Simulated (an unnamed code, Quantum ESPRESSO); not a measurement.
# Li2O (Fm-3m): third-order response, part 3 of 3

Aim: Raman and infrared lines of Li2O (Fm-3m).

Quantum ESPRESSO 8.0 development, patched; DFT LDA, scalar-relativistic, plane waves, PseudoDojo norm-conserving pseudopotentials.

So far. Step 10 (The LO-TO splitting (0 0 1)): The field moves one mode, from 481 to 742 cm⁻¹; the others stay. The relaxed cell has a = 4.491 Å (conventional setting).

## 11. Modes along a direction of q (1 1 1)

The input, dynmat.in:

```
 &input
    fildyn='g.dyn',
    asr='simple',
    fileig='dynmat.eig',
    q(1)=1.0,
    q(2)=1.0,
    q(3)=1.0,
 /
```

The run is started by

```console
$ dynmat.x -in dynmat.in > dynmat.out
```

Output:

```text
[banners, grids, parts of the stress and lines that vanish by symmetry left out]
[banner, memory and clock lines left out]
Program DYNMAT v.8.0dev

     Reading Dynamical Matrix from file g.dyn
     ...Force constants read
     ...epsilon and Z* read
     ...Raman cross sections read

     Polarizability (A^3 units)
     multiply by 0.612523 for Clausius-Mossotti correction (not under assume_isolated = 'mt')
         3.420108    0.000000   -0.000000
         0.000000    3.420108   -0.000000
         0.000000   -0.000000    3.420108

     IR activities are in (D/A)^2/amu units
     Raman activities are in A^4/amu units
     multiply Raman by 0.140764 for Clausius-Mossotti correction (not under assume_isolated = 'mt')

# mode   [cm-1]    [THz]      IR          Raman   depol.fact
    1     -0.00   -0.0000    0.0000         0.0000    0.7325
    2     -0.00   -0.0000    0.0000         0.0000    0.7180
[...]
8    562.80   16.8722    0.0000         1.4953    0.7500
    9    741.82   22.2392    9.8128         0.0000    0.7500

[end of the log left out, with the tail of the file of modes that dynmat.x writes under the same name]
```

Zone-centre frequencies as printed; negative means imaginary. Modes:

| mode | frequency (cm⁻¹) |
| --- | --- |
| 1 | 0 |
| 2 | 0 |
| 3 | 0 |
| 4 | 481 |
| 5 | 481 |
| 6 | 562.8 |
| 7 | 562.8 |
| 8 | 562.8 |
| 9 | 741.8 |

The field moves one mode, from 481 to 742 cm⁻¹; the others stay.

## 12. A second program

A second program on the same cell, potentials, cutoff and meshes tests the implementation of the phonon response, not its convergence. Its field response is summed in its own way. Its k mesh is centred on Γ.

This step: DFT LDA, scalar-relativistic, plane waves, PseudoDojo norm-conserving pseudopotentials (unnamed code).

The input, input.yaml:

```yaml
crystal:
  lattice:
    - [1.5878522162, 0.9167469046, 2.592951811]
    - [-1.5878522162, 0.9167469046, 2.592951811]
    - [0.0, -1.8334938087, 2.5929518112]
  atoms:
    - { symbol: Li, position: [0.25, 0.25, 0.25] }
    - { symbol: Li, position: [0.75, 0.75, 0.75] }
    - { symbol: O, position: [0.0, 0.0, 0.0] }
kpoints:
  mp_grid: { grid: [12, 12, 12] }
hamiltonian:
  xc: lda
  pseudopotentials: { kind: nc, accuracy: standard }
scf:
  occupations: { method: fixed }
output:
  eigenvalues: true
basis:
  ecutwfc: 1142.878
phonons:
  method: dfpt
  dielectric: true
  rigid_motions: translations
  raman: true
```

The run is started by

```console
$ dft run input.yaml --threads 16 --pin off --max-ram 32768MiB --backend cpu --events-out ev --progress --plain --runs-dir out
```

Output:

```text
Warning: basis.ecutwfc = 1142.878 eV is below the records' recommended 1142.878222 eV, and the density's cutoff is lower with it unless basis.ecutrho_ratio is high enough to keep the records' density cutoff: compare with a run at a higher cutoff
Engine: dft, x86_64-unknown-linux-gnu
Pseudopotentials: kind: nc
Pseudopotential: Li, nc, valence charge 3, recommended cutoff 1006.821291 eV (normal), Li.nc.paw (PseudoDojo's, or run here from an input of PseudoDojo's; its table is named by hamiltonian.pseudopotentials.accuracy)
Pseudopotential: O, nc, valence charge 6, recommended cutoff 1142.878222 eV (normal), O.nc.paw (PseudoDojo's, or run here from an input of PseudoDojo's; its table is named by hamiltonian.pseudopotentials.accuracy)
Functional definition: SPW92
  exchange = slater_x
  correlation = pw_c
Crystal: 3 atoms, lattice volume = 22.647 Å³
Basis set: ecut = 1142.878 eV, 1989 PW (Γ), exchange–correlation on 72×72×72 points (8 copies of the dense FFT grid, shifted against one another)
Bands: 10, of which v1, the nominal top of the filled ones, is band 6 counted from 1 (5 counted from 0)
Symmetry: 48 space group operations
k-points: 189 of 1728 (irreducible under 6 space group operations, time reversal used)
Non-local potential: Li, projectors of the file, l = 0: 2, l = 1: 2
Non-local potential: O, projectors of the file, l = 0: 2, l = 1: 2, l = 2: 1
Initial density: superposition of atomic densities (chi_scale 0.1, normalization cell, long waves kept (reshape's long-wave potential 0.00 eV rms))
Initial wavefunctions: pseudopotential atomic-orbital guess
Functional: x = slater, c = lda
SCF iter   1: F=—  HF=-840.380055 eV  |F-HF|=—  |Δ(HF+E_count)|=         —  Δρ=5.91e-2  dr2=4.76e-1  ethr=3.10e-3  ⟨swp⟩=4.0  Hψ=10583  notcnv=0  defer=19
preconditioner: auto → none  [insulator: Δε(μ)=5.355 eV  Ē_g=16.570 eV  n_scr=8 (ndim 8)  ℏωp=22.1 eV  f_vac=0.000  ε∞_Penn≈2.8]
SCF iter   2: F=—  HF=-840.236377 eV  |F-HF|=—  |Δ(HF+E_count)|=   1.44e-1  Δρ=2.98e-2  dr2=9.81e-2  ethr=3.10e-3  ⟨swp⟩=2.0  Hψ=3642  notcnv=0  defer=303
SCF iter   3: F=—  HF=-840.225090 eV  |F-HF|=—  |Δ(HF+E_count)|=   1.13e-2  Δρ=1.90e-2  dr2=7.23e-2  ethr=8.18e-4  ⟨swp⟩=2.0  Hψ=3044  notcnv=0  defer=360
SCF iter   4: F=—  HF=-840.206829 eV  |F-HF|=—  |Δ(HF+E_count)|=   1.83e-2  Δρ=2.32e-3  dr2=2.43e-4  ethr=6.02e-4  ⟨swp⟩=2.5  Hψ=2858  notcnv=0  defer=292
SCF iter   5: F=—  HF=-840.206784 eV  |F-HF|=—  |Δ(HF+E_count)|=   4.53e-5  Δρ=3.48e-4  dr2=3.00e-5  ethr=2.03e-6  ⟨swp⟩=2.4  Hψ=3069  notcnv=0  defer=370
SCF iter   6: F=—  HF=-840.206773 eV  |F-HF|=—  |Δ(HF+E_count)|=   1.12e-5  Δρ=6.25e-5  dr2=5.09e-7  ethr=2.50e-7  ⟨swp⟩=1.7  Hψ=2188  notcnv=0  defer=32
SCF iter   7: F=—  HF=-840.206782 eV  |F-HF|=—  |Δ(HF+E_count)|=   9.24e-6  Δρ=4.90e-6  dr2=3.41e-9  ethr=4.24e-9  ⟨swp⟩=2.3  Hψ=2321  notcnv=0
SCF iter   8: F=-840.206782 eV  HF=-840.206782 eV  |F-HF|=1.36e-12  |Δ(HF+E_count)|=  4.06e-10  Δρ=4.27e-7  dr2=7.83e-12  ethr=1.00e-12  ⟨swp⟩=5.8  Hψ=10953  notcnv=0
SCF 1 converged in 8 iterations: F = -840.206782 eV  dr2 = 7.83e-12
NSCF: frozen V_eff on 1 k-points
DFPT response loops at Γ: preconditioner auto → none (the input reference at scf.mixing.eps_inf says where Resta's filter doesn't serve); β = 0.50; Broyden in place of MSR1
── the response to a field inside a basis, on 12×12×12 k-points: an SCF that follows is theirs, and a resumed run solves both again ──
Bands: 7, of which v1, the nominal top of the filled ones, is band 6 counted from 1 (5 counted from 0)
k-points: 182 of 1728 (irreducible under 12 space group operations)
Initial density: handed on by an earlier stage of this run
Initial wavefunctions: pseudopotential atomic-orbital guess (no wavefunctions were taken with the density)
Eigensolver: Dense (182 Hₖ)
SCF iter   1: F=—  HF=-840.205583 eV  |F-HF|=—  |Δ(HF+E_count)|=         —  Δρ=5.65e-5  dr2=8.12e-8  ethr=1.00e-1
preconditioner: auto → none  [insulator: Δε(μ)=5.071 eV  Ē_g=12.082 eV  n_scr=8 (ndim 8)  ℏωp=22.1 eV  f_vac=0.000  ε∞_Penn≈4.3]
SCF iter   2: F=—  HF=-840.205583 eV  |F-HF|=—  |Δ(HF+E_count)|=   1.85e-7  Δρ=2.79e-5  dr2=2.00e-8  ethr=6.77e-10
SCF iter   3: F=—  HF=-840.205583 eV  |F-HF|=—  |Δ(HF+E_count)|=   6.23e-8  Δρ=1.09e-5  dr2=1.27e-8  ethr=1.67e-10
SCF iter   4: F=-840.205583 eV  HF=-840.205583 eV  |F-HF|=1.48e-11  |Δ(HF+E_count)|=   1.83e-9  Δρ=7.43e-7  dr2=2.76e-11  ethr=1.06e-10
SCF 1 converged in 4 iterations: F = -840.205583 eV  dr2 = 2.76e-11
DFPT response loops at Γ: mixed as the last ones told, above
DFPT response loops at Γ: mixed as the last ones told, above
DFPT response loops at Γ: mixed as the last ones told, above
SCF converged after 8 iterations
Free energy (F): -840.206782 eV
Harris-Foulkes:  -840.206782 eV  (|F-HF|=1.36e-12)
Internal energy: -840.206782 eV  (E = F + TS)
E sigma→0 (E₀):  -840.206782 eV
Fermi energy:    3.019299 eV
--- Per-component energies (eV) ---
  E_band       = -167.628186
  E_kinetic    = 588.339240
  E_local      = -580.295765  (includes V_loc(G=0)·N_el)
  E_nonlocal   = -318.963930
  E_hartree    = 194.369512
  E_xc         = -202.741782
  E_vxc        = -245.446791  (∫ρ·V_xc dr)
  E_ewald      = -520.914056
  E_smearing   = -0.000000  (= −TS)
  E_closure    = 0.000000  (closes the sum)
  Σ components = -840.206782   (vs F -840.206782, Δ=0.00e0)
--- Band table (eV; the first three rows and the last of 189) ---
  k-point 0: bands = ["-38.7080", "-38.2287", "-12.1590", "3.0193", "3.0193", "3.0193", "8.9340", "15.1179", "15.1179", "15.1179"]
  k-point 1: bands = ["-38.6984", "-38.2355", "-12.1465", "2.7627", "2.9810", "2.9810", "9.1136", "15.1698", "15.2338", "15.2338"]
  k-point 2: bands = ["-38.6703", "-38.2558", "-12.1110", "2.1227", "2.8798", "2.8798", "9.5927", "15.2457", "15.4921", "15.4921"]
  k-point 188: bands = ["-38.4480", "-38.4460", "-11.9447", "0.0194", "2.5109", "2.5109", "12.6603", "13.5868", "15.2892", "15.2892"]
--- Phonons (Γ-DFPT): 2 representative perturbations + reference, on 189 of 1728 k-points (Σ response iterations 7) ---
  k mesh reduced under 6 symmetry operations, with k and −k counted as one. Each operation leaves every solved perturbation unchanged. A smaller set is not considered because the run solves the response to a homogeneous field
  ASR residual: 2.094e-4 → 0.000e0 eV/Å²; symmetrization residual: 4.501e-6 eV/Å²
  ASR residual per site (eV/Å²): 3.19e-5 3.19e-5 2.09e-4
  Γ frequencies (cm⁻¹): 0.00 0.00 0.00 481.02 481.02 481.02 562.83 562.83 562.83
  ε∞ (high-frequency dielectric tensor):
        2.897766     0.000000     0.000000
       -0.000000     2.897766    -0.000000
        0.000000    -0.000000     2.897766
  ε⁰ (static dielectric tensor: ions relaxed, cell fixed):
        6.891801    -0.000000    -0.000000
       -0.000000     6.891801    -0.000000
       -0.000000    -0.000000     6.891801
  ε⁰ − ε∞ (ionic part):
        3.994036    -0.000000    -0.000000
       -0.000000     3.994036    -0.000000
       -0.000000    -0.000000     3.994036
  softest optical mode at Γ: 481.02 cm⁻¹; the repairs (sum rule, projections) moved no ω² at Γ by more than (2.27 cm⁻¹)²
  Born effective charges Z* (e; rows j = field, columns β = displacement):
    site 0:
         0.88897   -0.00000   -0.00000
         0.00000    0.88897   -0.00000
        -0.00000   -0.00000    0.88897
    site 1:
         0.88897   -0.00000   -0.00000
        -0.00000    0.88897   -0.00000
         0.00000   -0.00000    0.88897
    site 2:
        -1.77793    0.00000    0.00000
        -0.00000   -1.77793    0.00000
         0.00000    0.00000   -1.77793
  Z* charge neutrality: 2.916e-5 e pre-enforcement
  k-mesh period / interband length: 38.1 Å / 1.08 Å = 35.27 at k = (0.0000, -0.5000, -0.5000), direct gap 6.556 eV — 14 or more, which is no proof of convergence
  Raman tensors (in the event stream and the table raman_tensors.tsv): an entry may err by 1.3e-4 Å², one of the second-order susceptibility by 4.6e-21 pm/V (basis, points and sum rule); their sum over the sites missed zero by 1.665e-16 Å² ahead of its enforcement
  optical modes at Γ without the LO–TO term, one row a degenerate level:
      ω (cm⁻¹)  modes    IR ((D/Å)²/amu)  static Raman (Å⁴/amu)  depolarisation
        481.02      3            29.4372                 0.0000               —
        562.83      3             0.0000                 4.4861           0.750
  optical modes at Γ + LO–TO along q̂ = [1.0000, 0.0000, 0.0000]:
      ω (cm⁻¹)  modes    IR ((D/Å)²/amu)  static Raman (Å⁴/amu)  depolarisation
        481.02      2            19.6248                 0.0000               —
        562.83      3             0.0000                 4.4861           0.750
        741.81      1             9.8124                 0.0000               —
  optical modes at Γ + LO–TO along q̂ = [0.0000, 1.0000, 0.0000]:
      ω (cm⁻¹)  modes    IR ((D/Å)²/amu)  static Raman (Å⁴/amu)  depolarisation
        481.02      2            19.6248                 0.0000               —
        562.83      3             0.0000                 4.4861           0.750
        741.81      1             9.8124                 0.0000               —
  optical modes at Γ + LO–TO along q̂ = [0.0000, 0.0000, 1.0000]:
      ω (cm⁻¹)  modes    IR ((D/Å)²/amu)  static Raman (Å⁴/amu)  depolarisation
        481.02      2            19.6248                 0.0000               —
        562.83      3             0.0000                 4.4861           0.750
        741.81      1             9.8124                 0.0000               —
```

The job ended after 21 s (16 threads; peak memory 1.7 GiB; 4.3 min of CPU time).

Numbers from this step:

* sum-rule residual before enforcement: 2.09e-4 eV/Å²
* miss of the charge sum rule: 2.92e-5 e

Transverse modes. Lines of the infrared spectrum (strongest = 100):

| position (cm⁻¹) | label | IR intensity ((D/Å)²/amu), degenerate modes summed, relative |
| --- | --- | --- |
| 481 | T1u | 100 |
| 563 | T2g | 0.0 |

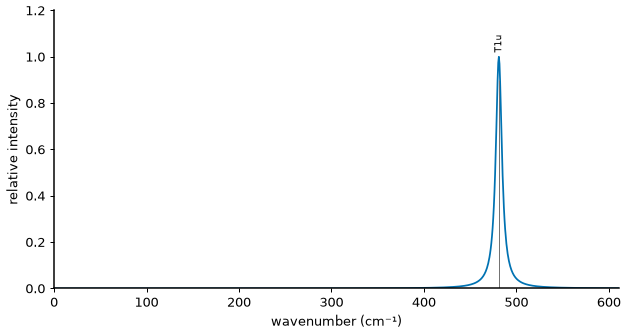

The infrared spectrum, broadened with Lorentzians of width 8 cm⁻¹; bars mark the lines.

Activity x (w_L - w)^4 (n + 1)/w, 532 nm, 300 K. Lines of the Raman spectrum (strongest = 100):

| position (cm⁻¹) | label | Stokes intensity, strongest 100 |
| --- | --- | --- |
| 481 | T1u | 0.0 |
| 563 | T2g | 100 |

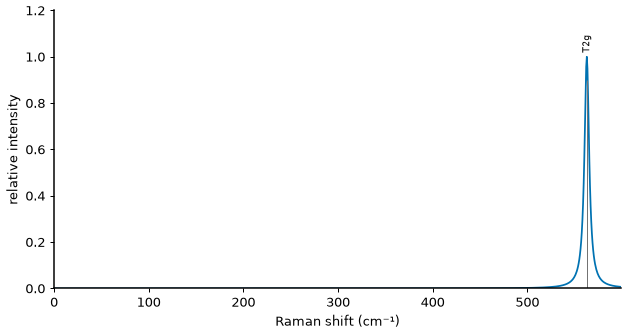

The Raman spectrum, broadened with Lorentzians of width 6 cm⁻¹; bars mark the lines.

## 13. Side by side: QE PseudoDojo and the unnamed code, PseudoDojo

Worked out from the results:

* root-mean-square difference: 0.02 cm⁻¹
* largest difference: 0.03 cm⁻¹

Frequencies side by side, by row:

| q (reciprocal lattice) | mode | QE PseudoDojo (cm⁻¹) | unnamed code, PseudoDojo (cm⁻¹) |
| --- | --- | --- | --- |
| 0 0 0 | 1 | 0 | 0 |
| 0 0 0 | 2 | 0 | 0 |
| 0 0 0 | 3 | 0 | 0 |
| 0 0 0 | 4 | 481 | 481 |
| 0 0 0 | 5 | 481 | 481 |
| 0 0 0 | 6 | 481 | 481 |
| 0 0 0 | 7 | 562.8 | 562.8 |
| 0 0 0 | 8 | 562.8 | 562.8 |
| 0 0 0 | 9 | 562.8 | 562.8 |

The two runs side by side. Further quantities:

| quantity | QE PseudoDojo | unnamed code, PseudoDojo |
| --- | --- | --- |
| mean ε∞ | 2.898 | 2.898 |
| largest Born charge in size (e; the first before, the second after the charge sum rule) | 1.778 | 1.778 |
| summed IR intensity ((D/Å)²/amu) | 29.44 | 29.44 |
| summed Raman activity (Å⁴/amu) | 4.49 | 4.49 |

At the zone centre the largest difference (acoustic modes at Γ apart) is 0.005 % of the highest mode.

## 14. Summary of results

```json
{"space group after relaxation": "Fm-3m", "volume per atom": "7.55 Å³", "gap on the k-mesh": "4.98 eV", "highest optical zone-centre mode (no LO-TO term)": "562.8 cm⁻¹", "lowest optical zone-centre mode": "481.0 cm⁻¹", "highest mode moved by the LO-TO term": "741.8 cm⁻¹", "mean high-frequency dielectric constant": "2.90", "largest Born charge in size (third of the trace)": "1.78 e", "mean static dielectric constant": "6.89", "imaginary optical modes at the zone centre (no q mesh in this session)": "none", "largest difference from the unnamed code, PseudoDojo": "0.03 cm⁻¹"}
```

What this shows: The largest Raman activity of Li2O (Fm-3m) lies at 563 cm⁻¹ and the strongest infrared line at 481 cm⁻¹ (transverse modes). At the LDA level the optical modes of Li2O (Fm-3m) at the zone centre (no LO-TO term) run from 481 to 563 cm⁻¹. Along the directions run, the highest mode that the macroscopic field moves lies at 742 cm⁻¹. Lattice motion raises the mean dielectric constant from 2.898 to 6.892. The Born charge of Li is 0.8890 e against a formal charge of +1, somewhat under it. Of the 6 optical modes, 3 are infrared active alone and 3 are Raman active alone; inversion symmetry keeps the two sets apart. QE PseudoDojo and the unnamed code, PseudoDojo agree to 0.03 cm⁻¹ (0.005 % of the highest mode compared) on all solved modes but the acoustic ones at Γ, without the LO-TO term. These are harmonic frequencies at zero temperature: anharmonic shifts and linewidths and thermal expansion are left out. The build is a development version in which the Raman tensors of release 7.5 are mended; dynmat.x leaves out the electro-optic term of LO lines.

[Host names and launcher messages were left out of these logs when they were recorded.]

[Logs are printed without paths, hosts, clocks, repeated set-up lines and the standing remarks that a program may print on its own settings, such as how far it seeks lower states.]

[Hosts, paths, dates, database ids (printed as entryN), source tags and the programs' standing remarks are cut or masked in the printed files.]
